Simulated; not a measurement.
## BN: 5 runs along one coordinate

System: BN (4 atoms in the cell).
Method: DFT PBEsol, scalar-relativistic, plane waves, PAW, no spin polarisation.

The 5 runs differ only in the geometry, by a shift of atoms along one path in a fixed cell. The shift s is measured from run 3: B2 moves along the Cartesian direction (0.50, −0.87, 0.00), and B1, N3 and N4 with it in fixed proportion. The structure derives from a Materials Project entry.

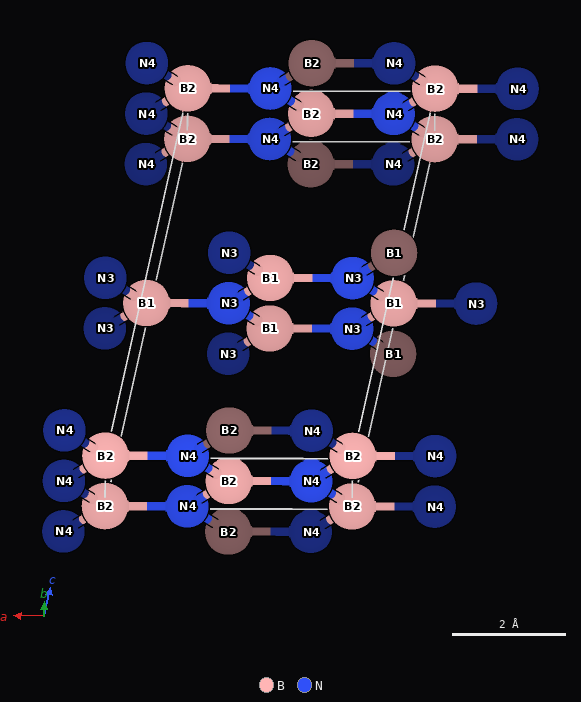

Figure 1. The structure of run 3 (ball-and-stick view of the cell 2 times as large as that of the calculation, set on its symmetry axes, seen at an oblique angle; neighbours outside the cell are drawn fainter; atoms are numbered from 1 in the order of the input).

**Input of run 3**
```yaml
crystal:
  lattice:
    - [1.2688032872, -2.1976317582, 0.0]
    - [2.5376065743, 0.0, 0.0]
    - [1.2688032872, -0.7325439194, 6.9808187488]
  atoms:
    - { symbol: B, position: [0.5579713704, 0.5001907383, 0.4994277822] }
    - { symbol: B, position: [-0.0575920687, 0.0001885635, 0.9994343126] }
    - { symbol: "N", position: [0.8912767487, 0.8335949235, 0.4992152197] }
    - { symbol: "N", position: [0.2759109495, 0.3335927747, 0.9992216855] }
basis:
  ecutwfc: 520.0
kpoints:
  mp_grid: { grid: [12, 12, 10] }
hamiltonian:
  xc: pbesol
scf:
  occupations: { method: gaussian, width: 0.05 }
output:
  forces: true
  stress: true
  eigenvalues: true
```

Command:
```bash
dft run input.yaml --threads 1 --pin off --max-ram 2048MiB --backend cpu --events-out ev --progress --plain --runs-dir out
```

Lattice vectors (Å) and fractional positions of run 3:
```
   1.268803   -2.197632    0.000000
   2.537607    0.000000    0.000000
   1.268803   -0.732544    6.980819
B   0.557971  0.500191  0.499428
B  -0.057592  0.000189  0.999434
N   0.891277  0.833595  0.499215
N   0.275911  0.333593  0.999222
```

Run 2 differs from it as follows:
```diff
-    - { symbol: B, position: [0.5579713704, 0.5001907383, 0.4994277822] }
-    - { symbol: B, position: [-0.0575920687, 0.0001885635, 0.9994343126] }
-    - { symbol: "N", position: [0.8912767487, 0.8335949235, 0.4992152197] }
-    - { symbol: "N", position: [0.2759109495, 0.3335927747, 0.9992216855] }
+    - { symbol: B, position: [0.6157131578, 0.5001918249, 0.4994245193] }
+    - { symbol: B, position: [-0.1153338561, 0.0001874768, 0.9994375755] }
+    - { symbol: "N", position: [0.9489197845, 0.8335959972, 0.499211989] }
+    - { symbol: "N", position: [0.2182679137, 0.3335917011, 0.9992249162] }
```

**Results, with one run withheld**

```tsv
run	shift s of B2 (Å)	free energy per atom, from the lowest run given (meV)	pressure (GPa)	gap on the mesh (eV)	force along the path (eV/Å)
1	−0.2931	3.87	−8.47	3.70	0.041
2	−0.1465	?	?	?	?
3	0.0000	0.61	−8.57	4.07	0.032
4	0.1466	0.00	−8.58	4.17	0.000
5	0.5864	3.87	−8.47	3.70	−0.041
```

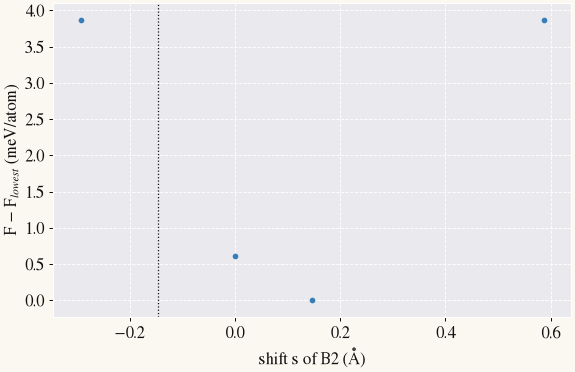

Figure 2. Free energy per atom of the runs given; the dotted line marks run 2.

What should run 2 give?

A quadratic polynomial in the coordinate, fitted to the 4 runs given, misses them by at most 0.10 meV per atom. With x = s − 0.1100, it reads F = 0.11387 − 1.473 x + 19.595 x² (meV per atom). At run 2 it gives 1.78 meV per atom, and the run itself gives 2.15. The slope of the fit gives a force −dF/ds of 0.046 eV/Å along the path (summed over the atoms that move), and the printed forces give 0.049 eV/Å. The fit has its minimum at s = 0.1476 Å. The gap on the mesh lies between 3.70 eV (run 1) and 4.17 eV (run 4); run 2 has 3.96 eV. These are gaps of this functional on this mesh, which can miss the band edges; they aren't the measured gap.

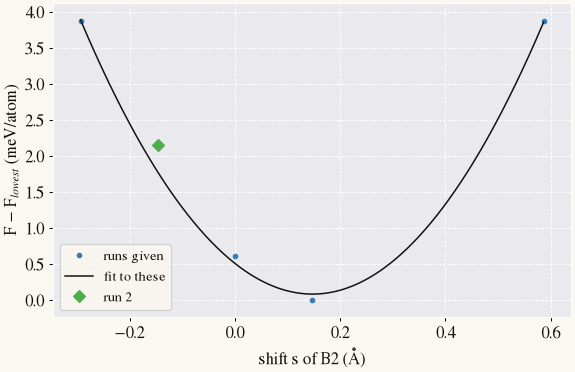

Figure 3. The fit and the withheld run.

**Output, shortened to warnings, some set-up lines, iterations and results (run 2)**
```
Warning: the atoms were moved onto the symmetric positions of the space group found under crystal.symmetry.tolerance 1.0e-5 (fractional; no operation is sought that the atoms, as they stand in a round, miss by more than twice it, and no atom is moved by as much as it), and the run uses the moved positions. Before a round's move an operation carried an atom to 9.11e-5 Å from where it should land, …
Warning: crystal.symmetry: narrowed to the stabiliser of the k-point mesh — unitary ops 2 → 1; excluded 1 operation that carries a point of the 12×12×10 mesh (shift [0, 0, 0]) off the mesh (the run samples exactly the mesh kpoints.mp_grid names, as under crystal.symmetry.detect: false, and its converged state has the mesh's symmetry, not the crystal's; ε∞, the Born charges and the force constants …
Basis set: ecut = 520 eV, 1039 PW (Γ), exchange–correlation on 40×40×108 points (8 copies of the dense FFT grid, shifted against one another)
Symmetry: 1 space group operations
k-points: 724 of 1440 (time reversal used)
Initial density: superposition of atomic densities (neutral atoms: chi_scale 0, normalization atom), corrected by the library's trained network
[...]
SCF iter   1: F=—  HF=-1067.527737 eV  |F-HF|=—  |Δ(HF+E_count)|=         —  Δρ=9.19e-3  dr2=2.86e-2  ethr=1.77e-3  ⟨swp⟩=6.6  Hψ=53823  notcnv=0
SCF iter   2: F=—  HF=-1067.521333 eV  |F-HF|=—  |Δ(HF+E_count)|=   6.40e-3  Δρ=3.47e-3  dr2=3.29e-3  ethr=1.78e-4  ⟨swp⟩=2.5  Hψ=22124  notcnv=0
SCF iter   3: F=—  HF=-1067.520515 eV  |F-HF|=—  |Δ(HF+E_count)|=   8.18e-4  Δρ=1.02e-3  dr2=2.12e-4  ethr=2.06e-5  ⟨swp⟩=2.3  Hψ=14417  notcnv=0
SCF iter   4: F=—  HF=-1067.520609 eV  |F-HF|=—  |Δ(HF+E_count)|=   9.40e-5  Δρ=1.26e-4  dr2=2.66e-6  ethr=1.32e-6  ⟨swp⟩=2.8  Hψ=14939  notcnv=0
SCF iter   5: F=—  HF=-1067.520629 eV  |F-HF|=—  |Δ(HF+E_count)|=   2.00e-5  Δρ=1.44e-5  dr2=2.61e-8  ethr=1.66e-8  ⟨swp⟩=2.9  Hψ=14161  notcnv=0
SCF iter   6: F=-1067.520629 eV  HF=-1067.520629 eV  |F-HF|=8.73e-9  |Δ(HF+E_count)|=   1.04e-7  Δρ=5.94e-6  dr2=1.17e-8  ethr=1.63e-10  ⟨swp⟩=2.2  Hψ=33194  notcnv=0
SCF 1 converged in 6 iterations: F = -1067.520629 eV  dr2 = 1.17e-8
SCF converged after 6 iterations
Free energy (F): -1067.520629 eV
Harris-Foulkes:  -1067.520629 eV  (|F-HF|=8.73e-9)
Internal energy: -1067.520629 eV  (E = F + TS)
E sigma→0 (E₀):  -1067.520629 eV
Fermi energy:    6.070370 eV
--- Per-component energies (eV) ---
  E_band       = -49.461085
  E_kinetic    = 361.193051
  E_local      = -733.297135  (includes V_loc(G=0)·N_el)
  E_nonlocal   = 115.349468
  E_hartree    = 239.311598
  E_xc         = -181.295517
  E_vxc        = -225.858720  (∫ρ·V_xc dr)
  E_paw        = -397.435936  (= ΣΔE_a)
  E_vpaw       = -45.471224  (= ΣTr[D̂ρ^β])
  E_aug_tail   = 0.000020  (compensation charges beyond the density's cutoff)
  E_ewald      = -471.431797
  E_core_change = 0.085620  (= ΣΔE_core)
  E_smearing   = -0.000000  (= −TS)
  E_closure    = -0.000000  (closes the sum)
  Σ components = -1067.520629   (vs F -1067.520629, Δ=0.00e0)
--- Forces (eV/Å), atoms counted from 1 ---
  atom   1  B     -0.00914440     0.01080034    -0.01054052
  atom   2  B      0.00478544    -0.01332694    -0.01054187
  atom   3  N     -0.00301176     0.01025355     0.01053610
  atom   4  N      0.00737045    -0.00772727     0.01053657
  max |Σ_I F_I| component: 9.73e-6 eV/Å
--- Stress (GPa, compression-positive) ---
      -12.947586       0.049603      -0.263912
        0.049603     -13.004837      -0.152391
       -0.263912      -0.152391       0.390269
  P = ⅓ Tr σ = -8.5207 GPa (-85.207 kbar)
```

Warnings of the run: the structure was made exactly symmetric; the k-point mesh lowers the symmetry that the run can use.

Cost: 5 timed runs behind this (PBEsol single point; inputs of 4 atoms) needed 10 to 22 s of wall time each (median 19 s), on one thread of Intel Xeon 6975P-C (Granite Rapids). The hosts were shared, so the times are rough. The program was a development build.
